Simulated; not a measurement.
# Monolayer NbSeS as photoemission might map it

A single sheet of NbSeS, cut from the crystal (space group P3̄m1), with relaxed atoms (a = 3.436 Å in the plane). On the left, the states along lines of the zone; on the right, cuts at fixed wave vector, each scaled to its own maximum. Calculated with the LDA functional (a plane-wave cutoff of 420 eV and 12 × 12 × 1 k-points). Zero is the Fermi level.

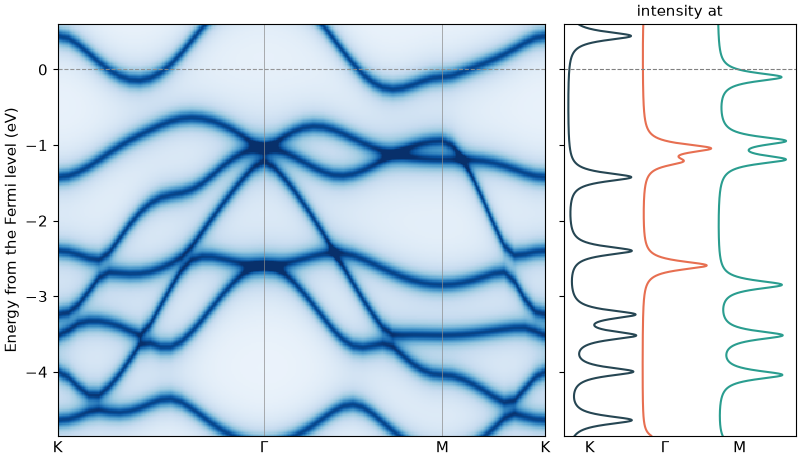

Bands cross the Fermi level on this path, so the sheet is a metal in this calculation. The curve at M has its uppermost filled peaks at −0.10, −0.95 and −1.19 eV.

For this picture levels are drawn 140 meV wide (full width at half height), and joined by number between the computed points, so a crossing can look like a narrow gap; dark means much weight. Kohn–Sham levels stand in for the energies that photoemission would measure, and matrix elements, which fade or hide some bands in a real spectrum, are left out. Photoemission itself sees only the part below zero. Whether NbSeS takes this crystal structure at room conditions isn't tested here. Spin–orbit coupling is left out.

Run time: 16 s on 2 threads of Intel Xeon 6975P-C (Granite Rapids), shared host (SCF, states at listed k-points, fields at the nuclei and DOS, LDA, spin-polarised, NbSeS, 3 atoms, k-mesh 12×12×1, cutoff 420 eV).
